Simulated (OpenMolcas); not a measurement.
# Ni²⁺ among point charges: CASSCF and CASPT2 levels and susceptibility

Aim: the splitting of the states of Ni²⁺ in the field of 3 point charges, its lowest levels with spin-orbit coupling and its magnetic susceptibility.

The numbers are computed with OpenMolcas 26.06 (state-averaged CASSCF and CASPT2, spin-orbit coupling by RASSI with atomic mean-field integrals), except any that are marked as measured or tabulated.

**1. The atom as given**

| Item | Value |
| --- | --- |
| Species | Ni²⁺ (nickel, Z = 28, 26 electrons) |
| Basis | ANO-RCC-VDZP [5s4p2d1f], 34 functions |
| Scalar Hamiltonian | DKH2, point nucleus |
| Inactive shells | 1s 2s 2p 3s 3p |
| Active space | 8 electrons in 5 orbitals (3d) |
| Some configurations of this space | 3d⁸ |
| Orbitals | optimised for each spin and parity, averaged over all roots |

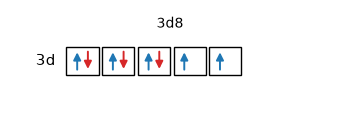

The shells outside the core, filled by Hund's rule for the drawing.

The ion sits among 3 point charges of -1.5 e arranged as a planar triangle (D3h), 2.06 Å from the ion.

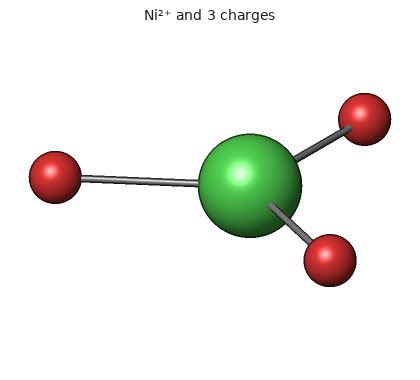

The ion and the point charges (red).

Each step is its own input file, run in one work folder so that later steps find the files of earlier ones. Labels, J, g values, rates, χT and fits are worked out afterwards by a script from the matrices that RASSI stores.

**2. One- and two-electron integrals**

File a.inp:

```
&GATEWAY
Coord
1

Ni 0.0 0.0 0.0
Basis=ANO-RCC-VDZP
Group=NoSym
NoMove
AngMom=0.0 0.0 0.0
AMFI
XField
3 Angstrom 0
2.060000 0.000000 0.000000 -1.500000
-1.030000 1.784012 0.000000 -1.500000
-1.030000 -1.784012 0.000000 -1.500000
&SEWARD
```

Run with:

```console
OMP_NUM_THREADS=1 MOLCAS_MEM=1689 MOLCAS_PROJECT=a pymolcas a.inp > a.log
```

Output:

```text
Basis set label: NI.ANO-RCC...5S4P2D1F.

      Electronic valence basis set:
      ------------------
      Associated Effective Charge  28.000000 au
      Associated Actual Charge     28.000000 au
      Nuclear Model: Point charge

      Shell  nPrim  nBasis  Cartesian Spherical Contaminant
         s      21       5        X
         p      15       4        X
         d      10       2                 X
         f       6       1                 X
                  Relativistic Douglas-Kroll-Hess integrals:
                    - DKH order of Hamiltonian: 2
                    - DKH order of Properties : 0
                  Atomic mean-field integrals
```

**3. Reference wave functions, triplets, 10 roots**

File a.inp:

```
&RASSCF
FileOrb=start.orb
Symmetry=1
Spin=3
nActEl=8 0 0
Inactive=9
Ras2=5
CIRoot=10 10 1
SDav=10
CIMx=300
Iter=120 100
PrWF=0.3
OrbListing=Nothing
MaxOrb=0
>>> COPY $Project.JobIph JOB001
```

start.orb holds the contracted functions of the basis, ordered by shell, or the orbitals of the step before.

Output (excerpt; [...] marks lines left out):

```text
[...]
      Number of active orbitals                  5
[...]
      Spin quantum number                      1.0
[...]
      Active orbitals                            5
[...]
      Number of CSFs                            10
      Number of root(s) required                10
[...]
      Convergence after 11 iterations
[...]
      Natural orbitals and occupation numbers for root  1
      sym 1:   1.500000   1.500000   2.000000   1.500000   1.500000
      Natural orbitals and occupation numbers for root  2
      sym 1:   1.500000   1.500000   2.000000   1.500000   1.500000
      Natural orbitals and occupation numbers for root  3
      sym 1:   1.000000   2.000000   1.000000   2.000000   2.000000
::    RASSCF root number  1 Total energy:  -1520.50886794
::    RASSCF root number  2 Total energy:  -1520.50885593
::    RASSCF root number  3 Total energy:  -1520.50226979
[...]
::    RASSCF root number  7 Total energy:  -1520.49867745
::    RASSCF root number  8 Total energy:  -1520.42885995
::    RASSCF root number  9 Total energy:  -1520.40031044
::    RASSCF root number 10 Total energy:  -1520.40031044
```

**4. Reference wave functions, singlets, 15 roots**

File a.inp:

```
&RASSCF
FileOrb=start.orb
Symmetry=1
Spin=1
nActEl=8 0 0
Inactive=9
Ras2=5
CIRoot=15 15 1
SDav=15
CIMx=300
Iter=120 100
PrWF=0.3
OrbListing=Nothing
MaxOrb=0
>>> COPY $Project.JobIph JOB002
```

Output (excerpt; [...] marks lines left out):

```text
[...]
      Number of active orbitals                  5
[...]
      Spin quantum number                      0.0
[...]
      Active orbitals                            5
[...]
      Number of CSFs                            15
      Number of root(s) required                15
[...]
      Convergence after  8 iterations
[...]
      Natural orbitals and occupation numbers for root  1
      sym 1:   1.300550   1.841372   1.300550   1.841372   1.716155
      Natural orbitals and occupation numbers for root  2
      sym 1:   1.473907   1.473907   1.526093   1.526093   2.000000
      Natural orbitals and occupation numbers for root  3
      sym 1:   1.526093   2.000000   1.473907   1.526093   1.473907
::    RASSCF root number  1 Total energy:  -1520.44015847
::    RASSCF root number  2 Total energy:  -1520.43350691
::    RASSCF root number  3 Total energy:  -1520.43350691
[...]
::    RASSCF root number 12 Total energy:  -1520.36840170
::    RASSCF root number 13 Total energy:  -1520.36840170
::    RASSCF root number 14 Total energy:  -1520.36551549
::    RASSCF root number 15 Total energy:  -1520.21918633
```

**5. State interaction with spin-orbit coupling**

File a.inp:

```
&RASSI
NrOfJobIphs=2 10 15
1 2 3 4 5 6 7 8 9 10
1 2 3 4 5 6 7 8 9 10 11 12 13 14 15
IphNames
JOB001
JOB002
EJob
SpinOrbit
DIPRint=1.0
SOCoupling=1000.0
Subsets=2
Property=9
'ANGMOM' 1 'ANGMOM' 2 'ANGMOM' 3 'MLTPL  1' 1 'MLTPL  1' 2 'MLTPL  1' 3
'AMFI' 1 'AMFI' 2 'AMFI' 3
SOProperty=3
'ANGMOM' 1 'ANGMOM' 2 'ANGMOM' 3
```

Output:

```text
SPIN-FREE ENERGIES:
  (Shifted by EMIN (a.u.) =      -1520.5088679350)

 SF State       Relative EMIN(au)   Rel lowest level(eV)    D:o, cm**(-1)      L_eff

     1             0.0000000000        0.0000000000              0.0000         3.0
     2             0.0000120021        0.0003265939              2.6342         3.0
     3             0.0065981468        0.1795447217           1448.1258         3.0
     4             0.0065981488        0.1795447746           1448.1263         3.0
     5             0.0090953479        0.2474970246           1996.1981         2.9
     6             0.0101904885        0.2772973178           2236.5537         3.0
     7             0.0101904893        0.2772973402           2236.5539         3.0
    11             0.0687094696        1.8696799155          15079.9855         2.0
    12             0.0753610241        2.0506779340          16539.8330         2.1
    13             0.0753610247        2.0506779516          16539.8331         2.1
     8             0.0800079821        2.1771281029          17559.7224         1.2
    14             0.0851381764        2.3167278032          18685.6699         2.1
    15             0.0851381779        2.3167278428          18685.6702         2.1
    16             0.0909738818        2.4755254359          19966.4592         4.0
    17             0.0909738818        2.4755254359          19966.4592         4.0
     9             0.1085574928        2.9539998655          23825.6157         1.1
    10             0.1085574947        2.9539999178          23825.6161         1.1
    18             0.1139931313        3.1019111255          25018.6005         4.0
    19             0.1140536046        3.1035566872          25031.8728         4.0
    20             0.1313751448        3.5748998094          28833.5115         3.9
    21             0.1313751453        3.5748998230          28833.5116         3.9
    22             0.1404662319        3.8222808920          30828.7745         3.9
    23             0.1404662335        3.8222809354          30828.7748         3.9
    24             0.1433524420        3.9008186679          31462.2244         4.0
    25             0.2896816064        7.8826380802          63577.7638         0.1
     Dipole printing threshold changed to   1.00000000E+00

++ Dipole transition strengths (spin-free states):
   -----------------------------------------------
     for osc. strength at least  1.00000000E+00

  ( Max oscillator strength is only    1.3223940830534411E-005 )
--
Eigenvalues of complex Hamiltonian:
   -----------------------------------
  (Shifted by EMIN (a.u.) =      -1520.5088679350)

 SO State       Relative EMIN(au)   Rel lowest level(eV)    D:o, cm**(-1)     J-value

     1            -0.0048519867        0.0000000000              0.0000         1.6
     2            -0.0048519867        0.0000000000              0.0000         1.6
     3            -0.0015299192        0.0903980635            729.1096         2.5
     4            -0.0015207982        0.0906462571            731.1114         2.5
     5             0.0020326064        0.1873393228           1510.9935         3.1
     6             0.0020326080        0.1873393670           1510.9939         3.1
     7             0.0046476452        0.2584981536           2084.9282         3.8
     8             0.0046476460        0.2584981762           2084.9284         3.8
     9             0.0048397112        0.2637245369           2127.0818         1.8
    10             0.0048425445        0.2638016329           2127.7037         1.8
    11             0.0049261648        0.2660770569           2146.0562         3.9
    12             0.0060581062        0.2968787525           2394.4886         2.3
    13             0.0060581072        0.2968787806           2394.4888         2.3
    14             0.0094320873        0.3886894552           3134.9919         2.8
    15             0.0094320881        0.3886894785           3134.9921         2.8
    16             0.0114638322        0.4439760495           3580.9083         1.9
    17             0.0114638335        0.4439760860           3580.9086         1.9
    18             0.0118155513        0.4535468139           3658.1018         3.0
    19             0.0145346484        0.5275372164           4254.8746         1.8
    20             0.0145346492        0.5275372391           4254.8748         1.8
    21             0.0153444306        0.5495725117           4432.6012         2.0
    22             0.0682895127        1.9902815903          16052.7036         2.0
    23             0.0735010491        2.1320947223          17196.5037         1.8
    24             0.0735010496        2.1320947351          17196.5038         1.8
    25             0.0806398277        2.3263507840          18763.2845         1.8
    26             0.0819813419        2.3628552442          19057.7128         1.6
    27             0.0819813421        2.3628552490          19057.7128         1.6
    28             0.0845410981        2.4325097577          19619.5143         1.1
    29             0.0845410994        2.4325097950          19619.5146         1.1
    30             0.0910772339        2.6103670756          21054.0303         1.6
    31             0.0910772339        2.6103670757          21054.0303         1.6
    32             0.1078156568        3.0658427661          24727.6895         1.1
    33             0.1078156567        3.0658427638          24727.6895         1.1
    34             0.1088169896        3.0930904178          24947.4567         1.3
    35             0.1088169915        3.0930904698          24947.4571         1.3
    36             0.1101348058        3.1289500253          25236.6839         1.1
    37             0.1101593659        3.1296183390          25242.0742         1.0
    38             0.1140791605        3.2362813836          26102.3697         2.8
    39             0.1141395858        3.2379256410          26115.6315         2.8
    40             0.1315064124        3.7105010655          29927.2094         3.5
    41             0.1315064129        3.7105010789          29927.2095         3.5
Weights of the five most important spin-orbit-free states for each spin-orbit state.

 SO State  Total energy (au)           Spin-free states, spin, and weights
 -------------------------------------------------------------------------------------------------------
    1        -0.004852       1 1.0  0.5001    2 1.0  0.4988   17 0.0  0.0011   16 0.0  0.0000   15 0.0  0.0000
    2        -0.004852       1 1.0  0.5001    2 1.0  0.4988   16 0.0  0.0011   17 0.0  0.0000   14 0.0  0.0000
    3        -0.001530       1 1.0  0.7631    3 1.0  0.1182    4 1.0  0.1182   19 0.0  0.0006    5 1.0  0.0000
    4        -0.001521       2 1.0  0.7624    3 1.0  0.1185    4 1.0  0.1185   18 0.0  0.0006    1 1.0  0.0000
    5         0.002033       3 1.0  0.4312    2 1.0  0.2225    1 1.0  0.2218    6 1.0  0.0620    7 1.0  0.0620
    6         0.002033       4 1.0  0.4312    2 1.0  0.2225    1 1.0  0.2218    6 1.0  0.0620    7 1.0  0.0620
    7         0.004648       6 1.0  0.4634    5 1.0  0.3306    3 1.0  0.1026    4 1.0  0.1026   22 0.0  0.0005
    8         0.004648       7 1.0  0.4634    5 1.0  0.3306    4 1.0  0.1026    3 1.0  0.1026   23 0.0  0.0005
    9         0.004840       3 1.0  0.3816    4 1.0  0.3816    1 1.0  0.2367   19 0.0  0.0002    5 1.0  0.0000
   10         0.004843       4 1.0  0.3812    3 1.0  0.3812    2 1.0  0.2374   18 0.0  0.0002    6 1.0  0.0000
   11         0.004926       5 1.0  0.6353    6 1.0  0.1817    7 1.0  0.1817   11 0.0  0.0008   24 0.0  0.0004
   12         0.006058       2 1.0  0.2506    1 1.0  0.2501    4 1.0  0.1698    6 1.0  0.1635    7 1.0  0.1635
```

These steps took 6 s in all on 1 thread, shared host.

Spin-free states, with their symmetry labels:

| state | degeneracy | E (cm-1) | free-ion L (%) |
| --- | --- | --- | --- |
| 3A1 | 1 | 0 | F (100) |
| 3A2 | 1 | 3 | F (100) |
| 3E | 2 | 1448 | F (100) |
| 3A2 | 1 | 1996 | F (92) |
| 3E | 2 | 2237 | F (98) |
| 1A1 | 1 | 15080 | D (97) |
| 1E | 2 | 16540 | D (98) |
| 3A2 | 1 | 17560 | P (92) |
| 1E | 2 | 18686 | D (96) |
| 1E | 2 | 19966 | G (100) |
| 3E | 2 | 23826 | P (98) |
| 1A1 | 1 | 25019 | G (100) |
| 1A2 | 1 | 25032 | G (100) |
| 1E | 2 | 28834 | G (96) |
| 1E | 2 | 30829 | G (98) |
| 1A1 | 1 | 31462 | G (98) |
| 1A1 | 1 | 63578 | S (99) |

With spin-orbit coupling:

| E (cm-1) | Degeneracy | Label | 2S+1 | g |
| --- | --- | --- | --- | --- |
| 0.0 | 2 | E | 3 | 0.00 0.00 10.00 |
| 729.1 | 1 | A2 | 3 |  |
| 731.1 | 1 | A1 | 3 |  |
| 1511 | 2 | E | 3 | 0.00 0.00 3.35 |
| 2085 | 2 | E | 3 | 0.00 0.00 2.25 |
| 2127 | 1 | A2 | 3 |  |
| 2128 | 1 | A1 | 3 |  |
| 2146 | 1 | A1 | 3 |  |
| 2394 | 2 | E | 3 | 0.00 0.00 3.65 |
| 3135 | 2 | E | 3 | 0.00 0.00 1.73 |
| 3581 | 2 | E | 3 | 0.00 0.00 4.99 |
| 3658 | 1 | A2 | 3 |  |
| 4255 | 2 | E | 3 | 0.00 0.00 2.02 |
| 4433 | 1 | A1 | 3 |  |
| 16053 | 1 | A1 | 1 |  |
| 17197 | 2 | E | 1 | 0.00 0.00 2.47 |
| 18763 | 1 | A1 | 3 |  |
| 19058 | 2 | E | 3 | 0.00 0.00 3.51 |
| 19620 | 2 | E | 1 | 0.00 0.00 4.07 |
| 21054 | 2 | E | 1 | 0.00 0.00 7.99 |
| 24728 | 2 | E | 3 | 0.00 0.00 5.92 |
| 24947 | 2 | E | 3 | 0.00 0.00 2.00 |
| 25237 | 1 | A2 | 3 |  |
| 25242 | 1 | A1 | 3 |  |

Labels of spin-orbit levels are those of the rotation subgroup (D3 for D3h). Principal g values are given for doublets only; a zero marks a field direction without first-order Zeeman splitting.

Powder χT (cm³ K/mol): 3.13 at 2 K, 3.13 at 5 K, 3.14 at 10 K, 3.16 at 20 K, 3.20 at 50 K, 3.29 at 100 K, 3.36 at 150 K, 3.44 at 200 K, 3.50 at 250 K, 3.55 at 300 K.

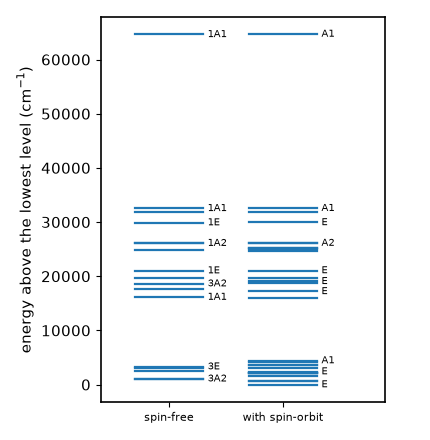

The states in the field without (left) and with (right) spin-orbit coupling.

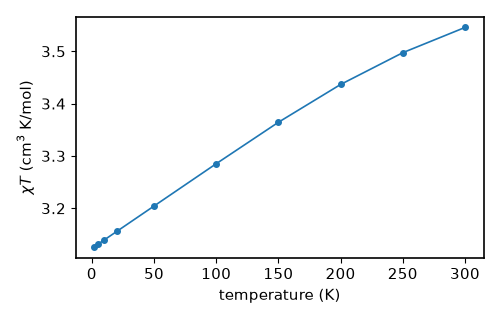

χT against temperature.

**6. CASPT2: IPEA 0.25, imaginary shift 0.1 (closed shells correlated: 3s 3p)**

File a.inp:

```
>>> COPY JOB001 $Project.JobIph
&CASPT2
Multistate=10 1 2 3 4 5 6 7 8 9 10
NoMult
Frozen=5
IPEA=0.25
Imaginary=0.1
MaxIter=60
WThr=0.0 0.3 0.05
PrWF=0.5
NoMix
>>> COPY JOB002 $Project.JobIph
&CASPT2
Multistate=15 1 2 3 4 5 6 7 8 9 10 11 12 13 14 15
NoMult
Frozen=5
IPEA=0.25
Imaginary=0.1
MaxIter=60
WThr=0.0 0.3 0.05
PrWF=0.5
NoMix
```

Run with:

```console
OMP_NUM_THREADS=1 MOLCAS_MEM=1689 MOLCAS_PROJECT=a pymolcas a.inp > a.log
```

Output (excerpt; [...] marks lines left out):

```text
[...]
      Active orbitals                            5
[...]
      E2 (Variational):          -0.4699281601
      Total energy:           -1520.9787960951
[...]
::    CASPT2 Root  1     Total energy:  -1520.97879610
::    CASPT2 Root  2     Total energy:  -1520.97878531
[...]
::    CASPT2 Root 12     Total energy:  -1520.84003878
::    CASPT2 Root 13     Total energy:  -1520.84003857
::    CASPT2 Root 14     Total energy:  -1520.83713448
::    CASPT2 Root 15     Total energy:  -1520.72815329
```

This run: 2.4 s of run time, 1 thread, shared host.

SS-CASPT2: lowest energy less the reference's lowest, -0.4699 hartree; reference weights 0.926 to 0.935.

States without spin-orbit coupling:

| state | degeneracy | E (cm-1) | free-ion L (%) |
| --- | --- | --- | --- |
| 3A1 | 1 | 0 | F (100) |
| 3A2 | 1 | 2 | F (100) |
| 3A2 | 1 | 1892 | F (92) |
| 3E | 2 | 2378 | F (98) |
| 3E | 2 | 2882 | F (100) |
| 1A1 | 1 | 12153 | D (97) |
| 1E | 2 | 13756 | D (98) |
| 3A2 | 1 | 15332 | P (92) |
| 1E | 2 | 16738 | D (96) |
| 1E | 2 | 18576 | G (100) |
| 3E | 2 | 22494 | P (98) |
| 1A1 | 1 | 23124 | G (100) |
| 1A2 | 1 | 23129 | G (100) |
| 1E | 2 | 27510 | G (96) |
| 1E | 2 | 30454 | G (98) |
| 1A1 | 1 | 31091 | G (98) |
| 1A1 | 1 | 55010 | S (99) |

With spin-orbit coupling:

```json
{"E (cm-1)": "0", "Degeneracy": "2", "Label": "E", "2S+1": "3", "g": "0.00 0.00 10.00"}
{"E (cm-1)": "910", "Degeneracy": "1", "Label": "A2", "2S+1": "3", "g": ""}
{"E (cm-1)": "910", "Degeneracy": "1", "Label": "A1", "2S+1": "3", "g": ""}
{"E (cm-1)": "1860", "Degeneracy": "2", "Label": "E", "2S+1": "3", "g": "0.00 0.00 2.38"}
{"E (cm-1)": "2120", "Degeneracy": "1", "Label": "A1", "2S+1": "3", "g": ""}
{"E (cm-1)": "2240", "Degeneracy": "2", "Label": "E", "2S+1": "3", "g": "0.00 0.00 3.01"}
{"E (cm-1)": "2730", "Degeneracy": "2", "Label": "E", "2S+1": "3", "g": "0.00 0.00 5.24"}
{"E (cm-1)": "3380", "Degeneracy": "1", "Label": "A2", "2S+1": "3", "g": ""}
{"E (cm-1)": "3380", "Degeneracy": "1", "Label": "A1", "2S+1": "3", "g": ""}
{"E (cm-1)": "3710", "Degeneracy": "2", "Label": "E", "2S+1": "3", "g": "0.00 0.00 2.41"}
{"E (cm-1)": "3800", "Degeneracy": "1", "Label": "A2", "2S+1": "3", "g": ""}
{"E (cm-1)": "4460", "Degeneracy": "1", "Label": "A1", "2S+1": "3", "g": ""}
{"E (cm-1)": "4460", "Degeneracy": "2", "Label": "E", "2S+1": "3", "g": "0.00 0.00 4.36"}
{"E (cm-1)": "4970", "Degeneracy": "2", "Label": "E", "2S+1": "3", "g": "0.00 0.00 0.58"}
{"E (cm-1)": "13210", "Degeneracy": "1", "Label": "A1", "2S+1": "1", "g": ""}
{"E (cm-1)": "14560", "Degeneracy": "2", "Label": "E", "2S+1": "1", "g": "0.00 0.00 2.30"}
{"E (cm-1)": "16500", "Degeneracy": "1", "Label": "A1", "2S+1": "3", "g": ""}
{"E (cm-1)": "16730", "Degeneracy": "2", "Label": "E", "2S+1": "3", "g": "0.00 0.00 3.68"}
{"E (cm-1)": "17710", "Degeneracy": "2", "Label": "E", "2S+1": "1", "g": "0.00 0.00 4.05"}
{"E (cm-1)": "19670", "Degeneracy": "2", "Label": "E", "2S+1": "1", "g": "0.00 0.00 7.99"}
{"E (cm-1)": "23380", "Degeneracy": "2", "Label": "E", "2S+1": "3", "g": "0.00 0.00 5.94"}
{"E (cm-1)": "23610", "Degeneracy": "2", "Label": "E", "2S+1": "3", "g": "0.00 0.00 2.00"}
{"E (cm-1)": "23890", "Degeneracy": "1", "Label": "A1", "2S+1": "3", "g": ""}
{"E (cm-1)": "23910", "Degeneracy": "1", "Label": "A2", "2S+1": "3", "g": ""}
```

Powder χT (cm³ K/mol): 3.13 at 2 K, 3.13 at 5 K, 3.13 at 10 K, 3.15 at 20 K, 3.18 at 50 K, 3.24 at 100 K, 3.29 at 150 K, 3.35 at 200 K, 3.40 at 250 K, 3.44 at 300 K.

**7. The methods side by side**

A. CASSCF
B. SS-CASPT2, IPEA 0.25, imaginary shift 0.1 (closed shells correlated: 3s 3p)

| method | ground state | first state of that spin (cm-1) | first gap with spin-orbit (cm-1) | χT at 300 K |
| --- | --- | --- | --- | --- |
| A | 3A1 | 3A2 2.634 | 729.1 | 3.55 |
| B | 3A1 | 3A2 2.368 | 908.6 | 3.44 |

**8. Outcome**

```
                                            quantity                                                                        value
                                              method  SS-CASPT2, IPEA 0.25, imaginary shift 0.1 (closed shells correlated: 3s 3p)
                              spin-free ground state                                              3A1, 1-fold in its orbital part
first state of the same spin within the active space                                                             3A2 at 2.37 cm⁻¹
                                        lowest level                                              2-fold E, g = 0.00, 0.00, 10.00
                                          next level                                                                   908.6 cm⁻¹
                                         χT at 300 K                                                               3.44 cm³ K/mol
                           effective moment at 300 K                                                                      5.24 μB
```

Cost by method:

| method | time of its own steps | time with the reference |
| --- | --- | --- |
| A. CASSCF | 6 s | 6 s |
| B. SS-CASPT2, IPEA 0.25, imaginary shift 0.1, +3s 3p | 2.4 s | 8.3 s |

Times are of one thread on a shared host.

**Reading.** The spin-free ground state (3A1) comes to 100 % from free-ion F terms and keeps the highest spin of the shell. χT at 300 K is 3.44, against 1.00 cm³ K/mol for the spin alone, so orbital moment adds to it. CASPT2 does not keep the components of a term degenerate, and the means are used. The field of point charges can differ much from that of real complexes. This is an electrostatic model: the charges have no orbitals.
